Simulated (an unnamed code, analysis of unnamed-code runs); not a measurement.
## O_i (8-fold void) in MgO (Fm-3m), charge −2

How does the lattice of MgO (Fm-3m) respond to O_i (8-fold void) at charge −2, and which states lie at the filling edge? The model is a cell of 54 host atoms with 1 O put in.

Program: the unnamed code. Level of theory: plane-wave PAW DFT, PBEsol; relaxation and single points of a defect supercell at fixed charge in a uniform background. Results are calculated unless marked as measured.

## 1. Set-up

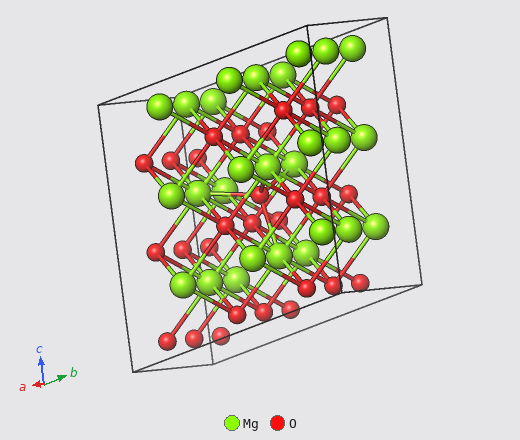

The starting structure, seen slightly off an axis (magnesium green, oxygen red). Bonds to atoms that aren't drawn are left out.

The cell holds 55 atoms: 27 Mg and 28 O. Cell: a = 8.941 Å, b = 8.941 Å, c = 8.941 Å, α = 60.0°, β = 60.0°, γ = 60.0°. It derives from MgO (space group Fm-3m). Nearest the centre at fractional (0.250, 0.250, 0.917): O55 at 0.00 Å, Mg25 at 1.83 Å, O2 at 1.83 Å, Mg7 at 1.83 Å, O24 at 1.83 Å, O12 at 1.83 Å, Mg19 at 1.83 Å, Mg29 at 1.83 Å. The cell carries charge −2.

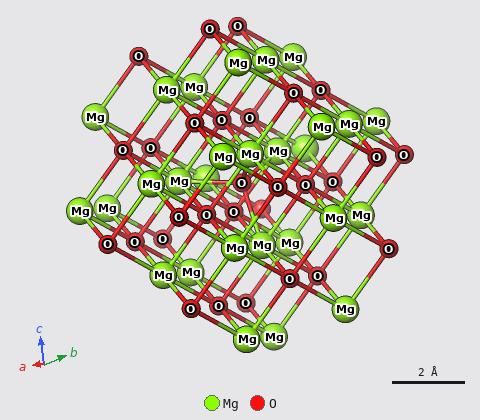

The atoms within 5 Å of the centre.

Screening for the image-charge correction: ε∞ = 3.24, ε0 = 10.37, from a response run on this crystal (DFPT, PBEsol) at that run's own cell.

The cell's shortest repeat is 8.9 Å.

The total moment is held at 2 μB.

## 2. Relaxation, PBEsol

Each atom starts 0.05 Å or so off its site in a random direction: a symmetric start keeps its symmetry, and would miss off-centre moves and Jahn–Teller distortions. Forces are taken at the zone centre alone. The cell holds 2 electrons more than the neutral one, with a uniform background that keeps it neutral on the whole. The moment is locked at 2 μB to get this spin state; other moments, where tried, are runs of their own.

Input file qm2_M2.relax_smeared/input.yaml:

```yaml
crystal:
  lattice:
    - [0.0, 6.32229854, 6.32229854]
    - [6.32229854, 0.0, 6.32229854]
    - [6.32229854, 6.32229854, 0.0]
  atoms:
    - { symbol: Mg, position: [0.0, 0.0, 0.0] }
    - { symbol: O, position: [0.16666667, 0.16666667, 0.16666667] }
    - { symbol: Mg, position: [0.0, 0.0, 0.33333333] }
    - { symbol: O, position: [0.16666667, 0.16666667, 0.5] }
    - { symbol: Mg, position: [0.0, 0.0, 0.66666667] }
    - { symbol: O, position: [0.16666667, 0.16666667, 0.83333333] }
    - { symbol: Mg, position: [0.0, 0.33333333, 0.0] }
    - { symbol: O, position: [0.16666667, 0.5, 0.16666667] }
    - { symbol: Mg, position: [0.0, 0.33333333, 0.33333333] }
    - { symbol: O, position: [0.16666667, 0.5, 0.5] }
    - { symbol: Mg, position: [0.0, 0.33333333, 0.66666667] }
    - { symbol: O, position: [0.16666667, 0.5, 0.83333333] }
    - { symbol: Mg, position: [0.0, 0.66666667, 0.0] }
    - { symbol: O, position: [0.16666667, 0.83333333, 0.16666667] }
    - { symbol: Mg, position: [0.0, 0.66666667, 0.33333333] }
    - { symbol: O, position: [0.16666667, 0.83333333, 0.5] }
    - { symbol: Mg, position: [0.0, 0.66666667, 0.66666667] }
    - { symbol: O, position: [0.16666667, 0.83333333, 0.83333333] }
    - { symbol: Mg, position: [0.33333333, 0.0, 0.0] }
    - { symbol: O, position: [0.5, 0.16666667, 0.16666667] }
    - { symbol: Mg, position: [0.33333333, 0.0, 0.33333333] }
    - { symbol: O, position: [0.5, 0.16666667, 0.5] }
    - { symbol: Mg, position: [0.33333333, 0.0, 0.66666667] }
    - { symbol: O, position: [0.5, 0.16666667, 0.83333333] }
    - { symbol: Mg, position: [0.33333333, 0.33333333, 0.0] }
    - { symbol: O, position: [0.5, 0.5, 0.16666667] }
    - { symbol: Mg, position: [0.33333333, 0.33333333, 0.33333333] }
    - { symbol: O, position: [0.5, 0.5, 0.5] }
    - { symbol: Mg, position: [0.33333333, 0.33333333, 0.66666667] }
    - { symbol: O, position: [0.5, 0.5, 0.83333333] }
    - { symbol: Mg, position: [0.33333333, 0.66666667, 0.0] }
    - { symbol: O, position: [0.5, 0.83333333, 0.16666667] }
    - { symbol: Mg, position: [0.33333333, 0.66666667, 0.33333333] }
    - { symbol: O, position: [0.5, 0.83333333, 0.5] }
    - { symbol: Mg, position: [0.33333333, 0.66666667, 0.66666667] }
    - { symbol: O, position: [0.5, 0.83333333, 0.83333333] }
    - { symbol: Mg, position: [0.66666667, 0.0, 0.0] }
    - { symbol: O, position: [0.83333333, 0.16666667, 0.16666667] }
    - { symbol: Mg, position: [0.66666667, 0.0, 0.33333333] }
    - { symbol: O, position: [0.83333333, 0.16666667, 0.5] }
    - { symbol: Mg, position: [0.66666667, 0.0, 0.66666667] }
    - { symbol: O, position: [0.83333333, 0.16666667, 0.83333333] }
    - { symbol: Mg, position: [0.66666667, 0.33333333, 0.0] }
    - { symbol: O, position: [0.83333333, 0.5, 0.16666667] }
    - { symbol: Mg, position: [0.66666667, 0.33333333, 0.33333333] }
    - { symbol: O, position: [0.83333333, 0.5, 0.5] }
    - { symbol: Mg, position: [0.66666667, 0.33333333, 0.66666667] }
    - { symbol: O, position: [0.83333333, 0.5, 0.83333333] }
    - { symbol: Mg, position: [0.66666667, 0.66666667, 0.0] }
    - { symbol: O, position: [0.83333333, 0.83333333, 0.16666667] }
    - { symbol: Mg, position: [0.66666667, 0.66666667, 0.33333333] }
    - { symbol: O, position: [0.83333333, 0.83333333, 0.5] }
    - { symbol: Mg, position: [0.66666667, 0.66666667, 0.66666667] }
    - { symbol: O, position: [0.83333333, 0.83333333, 0.83333333] }
    - { symbol: O, position: [0.25, 0.25, 0.916667] }
  host:
    repeats: [3, 3, 3]
    atoms:
      - { symbol: Mg, position: [0.0, 0.0, 0.0] }
      - { symbol: O, position: [0.5, 0.5, 0.5] }
total_charge: -2
basis:
  ecutwfc: 420
  xc_grid: 2
hamiltonian:
  xc: pbesol
  pseudopotentials: { kind: paw, paw: { folder: soft_1 }, xc_functional: pbe }
kpoints:
  mp_grid: { grid: [1, 1, 1] }
magnetization:
  spin_polarized: true
  initial_magnetization: 2
  spin_locking: { lock_magnetization: hard }
scf:
  occupations: { method: fermi_dirac, width: 0.01 }
  max_iter: 80
output:
  forces: true
  charged_corrections:
    epsilon: 3.24
    static_epsilon: 10.37
    defect_position: [0.25, 0.25, 0.916667]
relax:
  f_tol: 0.01
  max_steps: 80
  random_displacement: { amplitude: 0.05, seed: 1719 }
checkpoint:
  write: "../qm2_M2.relax_smeared.run"
  compress: false
  write_wavefunctions: true
  write_every: 100000
```

On the command line:

```
$ dft run input.yaml --threads 4 --pin off --max-ram 7536MiB --backend cpu --events-out ev --progress --plain --runs-dir out
```

Numbers of over 12 decimals in the logs are rounded to 6 here.

The log of the run:

```text
[... repeated set-up lines and file paths are left out, and long positions are rounded to six places ...]
Engine: dft, aarch64-unknown-linux-gnu
Pseudopotentials: kind: paw
Pseudopotential: Mg, paw, valence charge 10, recommended cutoff 420 eV (normal), soft_1/Mg.paw
Pseudopotential: O, paw, valence charge 6, recommended cutoff 420 eV (normal), soft_1/O.paw
Functional definition: PBEsol
  exchange = pbesol_x
  correlation = pbesol_c
Crystal: 55 atoms, lattice volume = 505.423 Å³
Basis set: ecut = 420 eV, 9841 PW (Γ), exchange–correlation on 120×120×120 points (8 copies of the dense FFT grid, shifted against one another)
Bands: 276, of which v1, the nominal top of the filled ones, is band 220 counted from 1 (219 counted from 0)
Symmetry: 1 space group operations
k-points: 1
Non-local potential: Mg, projectors of the file, l = 0: 3, l = 1: 2, l = 2: 1
Non-local potential: O, projectors of the file, l = 0: 2, l = 1: 2, l = 2: 1
PAW form: soft (Blöchl's): semilocal exchange-correlation on the pseudo side does not see the compensation charge
PAW frozen core: Mg, regenerated for the run's functional, and the local potential with it (the file was generated under x = pbe(κ = 0.804, μ = 0.219515), c = pbe(β = 0.066725))
PAW frozen core: O, regenerated for the run's functional, and the local potential with it (the file was generated under x = pbe(κ = 0.804, μ = 0.219515), c = pbe(β = 0.066725))
PAW one-centre angular grid: Mg, 110 points (default); XC on 64 Gauss nodes
PAW one-centre angular grid: O, 110 points (default); XC on 64 Gauss nodes
Initial density: superposition of atomic densities (chi_scale 0.1, normalization cell, long waves kept (reshape's long-wave potential 0.29 eV rms))
Starting moments: Σ|m| = 2 μB on 55 of 55 sites
Initial wavefunctions: pseudopotential atomic-orbital guess
Functional: x = pbesol(κ = 0.804, μ = 0.123457), c = pbesol(β = 0.046)
iter 1 solved again at ethr=2.57e-3 eV; its pass at ethr=3.10e-3 eV (dr2=1.13e1 eV) is discarded
SCF iter   1: F=—  HF=-67369.301272 eV  |F-HF|=—  |Δ(HF+E_count)|=         —  Δρ=3.79e-2 (↑3.10e-2 ↓3.79e-2)  dr2=1.13e1  dr2_m=5.65e-1  M=2.000 μB ∫|m|=2.005 μB  β_m=0.30  ethr=2.57e-3  ⟨swp⟩=1.0  Hψ=2960  notcnv=0
preconditioner: auto → Resta (q_TF=auto, 2.666 Å⁻¹)  ε∞=3.6  [insulator: Δε(μ)=0.232 eV  Ē_g=15.432 eV  σ=0.010 eV  W_gap=1.00  n_scr=168 (ndim 8)  ℏωp=24.7 eV  f_vac=0.000  D(μ)=0.00/eV (n_scr^D=0)  ε∞_Penn≈3.6]
spin=Collinear: Resta preconditioning applied to the charge; magnetization (m = ρ↑ − ρ↓) channel mixes plain (no charge-response kernel on spin).
SCF iter   2: F=—  HF=-67369.151141 eV  |F-HF|=—  |Δ(HF+E_count)|=   1.50e-1  Δρ=2.61e-2 (↑2.12e-2 ↓2.61e-2)  dr2=5.48e0  dr2_m=3.33e-1  M=2.000 μB ∫|m|=2.012 μB  β_m=0.59  ethr=2.57e-3  ⟨swp⟩=4.5  Hψ=669  notcnv=0
SCF iter   3: F=—  HF=-67370.190086 eV  |F-HF|=—  |Δ(HF+E_count)|=    1.04e0  Δρ=7.00e-3 (↑6.19e-3 ↓7.00e-3)  dr2=5.38e-1  dr2_m=1.41e-2  M=2.000 μB ∫|m|=2.046 μB  β_m=0.60  ethr=1.25e-3  ⟨swp⟩=2.0  Hψ=1030  notcnv=0  defer=94
SCF iter   4: F=—  HF=-67370.227932 eV  |F-HF|=—  |Δ(HF+E_count)|=   3.78e-2  Δρ=2.57e-3 (↑1.74e-3 ↓2.57e-3)  dr2=5.68e-2  dr2_m=3.36e-3  M=2.000 μB ∫|m|=2.059 μB  β_m=0.63  ethr=1.22e-4  ⟨swp⟩=2.5  Hψ=701  notcnv=0  defer=94
SCF iter   5: F=—  HF=-67370.233322 eV  |F-HF|=—  |Δ(HF+E_count)|=   5.39e-3  Δρ=1.78e-3 (↑7.43e-4 ↓1.78e-3)  dr2=1.98e-2  dr2_m=2.29e-3  M=2.000 μB ∫|m|=2.061 μB  β_m=0.57  ethr=1.29e-5  ⟨swp⟩=2.5  Hψ=960  notcnv=0  defer=94
SCF iter   6: F=—  HF=-67370.233148 eV  |F-HF|=—  |Δ(HF+E_count)|=   1.74e-4  Δρ=5.80e-4 (↑3.27e-4 ↓5.80e-4)  dr2=2.18e-3  dr2_m=2.22e-4  M=2.000 μB ∫|m|=2.062 μB  β_m=0.59  ethr=4.51e-6  ⟨swp⟩=2.0  Hψ=700  notcnv=0  defer=94
SCF iter   7: F=—  HF=-67370.233269 eV  |F-HF|=—  |Δ(HF+E_count)|=   1.22e-4  Δρ=1.75e-4 (↑1.37e-4 ↓1.75e-4)  dr2=2.41e-4  dr2_m=1.86e-5  M=2.000 μB ∫|m|=2.062 μB  β_m=0.62  ethr=4.96e-7  ⟨swp⟩=2.0  Hψ=683  notcnv=0  defer=94
SCF iter   8: F=—  HF=-67370.233426 eV  |F-HF|=—  |Δ(HF+E_count)|=   1.57e-4  Δρ=3.52e-5 (↑3.51e-5 ↓3.52e-5)  dr2=1.37e-5  dr2_m=6.81e-7  M=2.000 μB ∫|m|=2.061 μB  β_m=0.66  ethr=5.47e-8  ⟨swp⟩=2.0  Hψ=682  notcnv=0  defer=94
SCF iter   9: F=—  HF=-67370.233433 eV  |F-HF|=—  |Δ(HF+E_count)|=   6.80e-6  Δρ=1.98e-5 (↑1.29e-5 ↓1.98e-5)  dr2=2.59e-6  dr2_m=2.74e-7  M=2.000 μB ∫|m|=2.061 μB  β_m=0.72  ethr=5.68e-10  ⟨swp⟩=4.0  Hψ=1425  notcnv=0
SCF iter  10: F=-67370.233434 eV  HF=-67370.233434 eV  |F-HF|=1.48e-7  |Δ(HF+E_count)|=   1.13e-6  Δρ=6.49e-6 (↑5.66e-6 ↓6.49e-6)  dr2=4.56e-7  dr2_m=3.33e-8  M=2.000 μB ∫|m|=2.061 μB  ethr=5.68e-10  ⟨swp⟩=3.0  Hψ=1224  notcnv=0
SCF 1 converged in 10 iterations: F = -67370.233434 eV  dr2 = 4.56e-7
  greatest PAW one-centre occupation: 1.000 electrons in one spin orbital (limit 2), on the Mg atom at site 6 (counted from 0), in its partial waves of l = 1
relax step   1: F+E_penalty+E_count = -67370.23343377 eV  Δ(F+E_penalty+E_count) = +0.000e0 eV  max|allowed force component| = 5.700e0 eV/Å  Δτ_max = 0.0000 Å  (10 SCF iters, dr2 threshold 2.50e-6 eV, accepted)
[... the SCF cycles and remarks between the steps are left out from here to the last step ...]
relax step   2: F+E_penalty+E_count = -67374.94678466 eV  Δ(F+E_penalty+E_count) = -4.713e0 eV  max|allowed force component| = 2.796e0 eV/Å  Δτ_max = 0.1997 Å  (6 SCF iters, dr2 threshold 1.00e-4 eV, accepted)
relax step   3: F+E_penalty+E_count = -67376.57339697 eV  Δ(F+E_penalty+E_count) = -1.627e0 eV  max|allowed force component| = 1.755e0 eV/Å  Δτ_max = 0.2000 Å  (6 SCF iters, dr2 threshold 1.00e-4 eV, accepted)
relax step   4: F+E_penalty+E_count = -67377.03795961 eV  Δ(F+E_penalty+E_count) = -4.646e-1 eV  max|allowed force component| = 7.018e-1 eV/Å  Δτ_max = 0.1906 Å  (6 SCF iters, dr2 threshold 1.00e-4 eV, accepted)
relax step   5: F+E_penalty+E_count = -67377.20261129 eV  Δ(F+E_penalty+E_count) = -1.647e-1 eV  max|allowed force component| = 3.307e-1 eV/Å  Δτ_max = 0.2000 Å  (6 SCF iters, dr2 threshold 7.88e-5 eV, accepted)
relax step   6: F+E_penalty+E_count = -67377.21203877 eV  Δ(F+E_penalty+E_count) = -9.427e-3 eV  max|allowed force component| = 4.858e-1 eV/Å  Δτ_max = 0.2000 Å  (7 SCF iters, dr2 threshold 1.75e-5 eV, accepted)
relax step   7: F+E_penalty+E_count = -67377.25599690 eV  Δ(F+E_penalty+E_count) = -4.396e-2 eV  max|allowed force component| = 4.737e-2 eV/Å  Δτ_max = 0.0776 Å  (5 SCF iters, dr2 threshold 5.24e-5 eV, accepted)
relax step   8: F+E_penalty+E_count = -67377.25730308 eV  Δ(F+E_penalty+E_count) = -1.306e-3 eV  max|allowed force component| = 1.448e-2 eV/Å  Δτ_max = 0.0178 Å  (7 SCF iters, dr2 threshold 1.40e-7 eV, accepted)
SCF iter   1: F=—  HF=-67377.257490 eV  |F-HF|=—  |Δ(HF+E_count)|=         —  Δρ=7.60e-4 (↑3.66e-4 ↓7.60e-4)  dr2=1.01e-3  dr2_m=9.18e-4  M=2.000 μB ∫|m|=2.068 μB  β_m=0.30  ethr=2.16e-6  ⟨swp⟩=6.5  Hψ=1339  notcnv=0  defer=95
SCF iter   2: F=—  HF=-67377.257804 eV  |F-HF|=—  |Δ(HF+E_count)|=   3.15e-4  Δρ=5.35e-4 (↑2.64e-4 ↓5.35e-4)  dr2=4.44e-4  dr2_m=4.85e-4  M=2.000 μB ∫|m|=2.068 μB  β_m=0.62  ethr=2.31e-7  ⟨swp⟩=2.0  Hψ=834  notcnv=0  defer=95
SCF iter   3: F=—  HF=-67377.258233 eV  |F-HF|=—  |Δ(HF+E_count)|=   4.28e-4  Δρ=1.21e-4 (↑8.01e-5 ↓1.21e-4)  dr2=1.29e-4  dr2_m=9.75e-6  M=2.000 μB ∫|m|=2.068 μB  β_m=0.55  ethr=1.01e-7  ⟨swp⟩=2.0  Hψ=800  notcnv=0  defer=95
SCF iter   4: F=—  HF=-67377.258212 eV  |F-HF|=—  |Δ(HF+E_count)|=   2.12e-5  Δρ=2.49e-5 (↑1.50e-5 ↓2.49e-5)  dr2=3.10e-6  dr2_m=5.28e-7  M=2.000 μB ∫|m|=2.068 μB  β_m=0.74  ethr=2.92e-8  ⟨swp⟩=2.5  Hψ=679  notcnv=0  defer=95
SCF iter   5: F=—  HF=-67377.257523 eV  |F-HF|=—  |Δ(HF+E_count)|=   6.89e-4  Δρ=7.28e-6 (↑7.22e-6 ↓7.28e-6)  dr2=6.95e-7  dr2_m=1.59e-8  M=2.000 μB ∫|m|=2.068 μB  β_m=0.67  ethr=7.03e-10  ⟨swp⟩=2.0  Hψ=801  notcnv=0  defer=95
iter 6 did not close the SCF: its close was put off for a magnetic moment that had not settled (scf_convergence_deferred on its scf_iter line)
SCF iter   6: F=-67377.257523 eV  HF=-67377.257523 eV  |F-HF|=1.59e-8  |Δ(HF+E_count)|=   1.23e-7  Δρ=1.90e-6 (↑1.63e-6 ↓1.90e-6)  dr2=4.55e-8  dr2_m=4.01e-9  M=2.000 μB ∫|m|=2.068 μB  β_m=0.76  ethr=2.27e-11  ⟨swp⟩=2.0  Hψ=1668  notcnv=0
SCF iter   7: F=-67377.257523 eV  HF=-67377.257523 eV  |F-HF|=2.76e-10  |Δ(HF+E_count)|=   1.70e-9  Δρ=5.38e-7 (↑4.67e-7 ↓5.38e-7)  dr2=3.76e-9  dr2_m=2.67e-10  M=2.000 μB ∫|m|=2.068 μB  ethr=1.03e-11  ⟨swp⟩=2.0  Hψ=1384  notcnv=0
SCF 9 converged in 7 iterations: F = -67377.257523 eV  dr2 = 3.76e-9
relax step   9: F+E_penalty+E_count = -67377.25752288 eV  Δ(F+E_penalty+E_count) = -2.198e-4 eV  max|allowed force component| = 1.405e-3 eV/Å  Δτ_max = 0.0119 Å  (7 SCF iters, accepted)
NSCF: frozen V_eff on 1 k-points
the band table was solved once a step of the walk had ended and its energy, with any forces and stress, was formed, with the checks that follow a solve (1994 applications of the Hamiltonian). They found nothing against the state; [...]
SCF converged after 7 iterations
Stability checked in part: among states of this total moment the steps that led to this state did not find it unstable. No probe was made; neither looks for a lower state of another moment (fixed_total_moment; see scf.lower_state_search)
Magnetization: 2.0000 μB (221.0000 up, 219.0000 down)
Absolute magnetization: 2.0698 μB (∫|ρ↑−ρ↓|, with the PAW one-centre terms)
Spin contamination: 0.0029 ħ² per cell (⟨S²⟩ above its minimum at these occupations)
Per-site moments (μB) at R_I (Å): [(0.0047086, 0.826677), (0.022969, 0.826628), (0.00470704, 0.826630), [... 52 left out ...]
Free energy (F): -67377.257523 eV
Harris-Foulkes:  -67377.257523 eV  (|F-HF|=2.76e-10)
Internal energy: -67377.257523 eV  (E = F + TS)
E sigma→0 (E₀):  -67377.257523 eV
Fermi energy:    12.498911 (↑ 14.009876, ↓ 10.625650) eV
--- Per-component energies (eV) ---
  E_band       = -7823.848725
  E_kinetic    = 6783.043095
  E_local      = -45900.180107  (includes V_loc(G=0)·N_el)
  E_nonlocal   = 6749.645436
  E_hartree    = 15222.268225
  E_xc         = -2780.855348
  E_vxc        = -3582.471782  (∫ρ·V_xc dr)
  E_paw        = -12206.702669  (= ΣΔE_a)
  E_vpaw       = -2318.441505  (= ΣTr[D̂ρ^β])
  E_aug_tail   = 0.019808  (compensation charges beyond the density's cutoff)
  E_ewald      = -35247.073308
  E_core_change = 2.577344  (= ΣΔE_core)
  E_smearing   = -0.000000  (= −TS)
  E_closure    = -0.000000  (closes the sum)
  E_deformation_potential = -36.874718  (in the stress; not in F)
  Σ components = -67377.257523   (vs F -67377.257523, Δ=0.00e0)
--- Forces (eV/Å), atoms counted from 1 ---
  atom   1  Mg     0.00002727    -0.00022512    -0.00036278
  atom   2  O     -0.00043285    -0.00103371     0.00096631
  [... 3 atoms left out ...]
  atom   6  O      0.00028390     0.00056203     0.00036142
  atom   7  Mg     0.00012077     0.00001631     0.00048047
  [... 1 atom left out ...]
  atom   9  Mg     0.00027718     0.00003006    -0.00002647
  [... 2 atoms left out ...]
  atom  12  O      0.00140467    -0.00006637     0.00001082
  [... 6 atoms left out ...]
  atom  19  Mg    -0.00015941     0.00043091    -0.00029823
  [... 4 atoms left out ...]
  atom  24  O      0.00015002    -0.00032741    -0.00048755
  atom  25  Mg     0.00010049    -0.00040281    -0.00012102
  [... 3 atoms left out ...]
  atom  29  Mg    -0.00010850    -0.00026837     0.00019585
  [... 25 atoms left out ...]
  atom  55  O      0.00073737    -0.00088092     0.00080599
  max |Σ_I F_I| component: 4.79e-6 eV/Å
--- Charged-cell corrections in eV (Makov–Payne, q = -2.000 e, ε = 10.370) ---
  F (periodic)     = -67377.257523  (uncorrected; the corrections below are reported, never added to it)
  E_corr1          = +1.006988  (monopole, q²α_M/2εL)
  F Makov-Payne    = -67376.250535  (F + E_corr1; no measured alignment; for a localised charge, not one spread in a band: unchecked)
  no potential alignment in this run, which stands beside a crystal: run the host's input off dft write-host-input, and read the two finished runs by dft place-levels (neither reads a slab, a wire or a sheet, whose cell leaves a vacuum)
--- Band table (eV) ---
  k-point 0 ↑: bands = ["-64.0726", "-64.0708", "-64.0704", "-64.0703", [... 268 left out ...] "20.3832", "20.4456", "20.4456", "20.5390"]
  k-point 0 ↓: bands = ["-64.0670", "-64.0652", "-64.0647", "-64.0647", [... 268 left out ...] "20.4474", "20.5087", "20.5087", "20.6027"]
--- Relaxed structure (9 steps of the walk, 9 accepted, 0 SCFs on fresh bases) ---
  F+E_penalty+E_count = -67377.25752288 eV   max|allowed force component| = 1.405e-3 eV/Å
  atoms:
    - { symbol: Mg, position: [0.003562, -0.004485, -7.227751934685582e-6] }
    - { symbol: O, position: [0.166314, 0.149340, 0.186345] }
    [... 3 atoms left out ...]
    - { symbol: O, position: [0.166301, 0.149371, 0.831542] }
    - { symbol: Mg, position: [-0.008168, 0.322767, 0.009463] }
    [... 1 atom left out ...]
    - { symbol: Mg, position: [0.004364, 0.323724, 0.335860] }
    [... 2 atoms left out ...]
    - { symbol: O, position: [0.126788, 0.622827, 0.791912] }
    [... 6 atoms left out ...]
    - { symbol: Mg, position: [0.331425, 0.008803, -0.003341] }
    [... 4 atoms left out ...]
    - { symbol: O, position: [0.521097, 0.149372, 0.831543] }
    - { symbol: Mg, position: [0.344253, 0.322769, 0.009460] }
    [... 3 atoms left out ...]
    - { symbol: Mg, position: [0.344199, 0.322803, 0.657114] }
    [... 25 atoms left out ...]
    - { symbol: O, position: [0.212343, 0.365964, 0.877664] }
```

It took 46 s on 4 threads of Arm Neoverse V2, shared host; peak memory 1.1 GiB; 2.9 min of CPU time.

[end of part 1 of 2]

[Logs are printed without paths, hosts, clocks, repeated set-up lines and the standing remarks that a program may print on its own settings, such as how far it seeks lower states.]

[Hosts, paths, dates, database ids (printed as entryN), source tags and the programs' standing remarks are cut or masked in the printed files.]

[A defect's name tells the site on which it was built; relaxed atoms can leave that site.]

[For some hosts the program warned that the k-mesh of the response run may be too coarse for force constants and the static dielectric constant; such warnings are not shown here.]
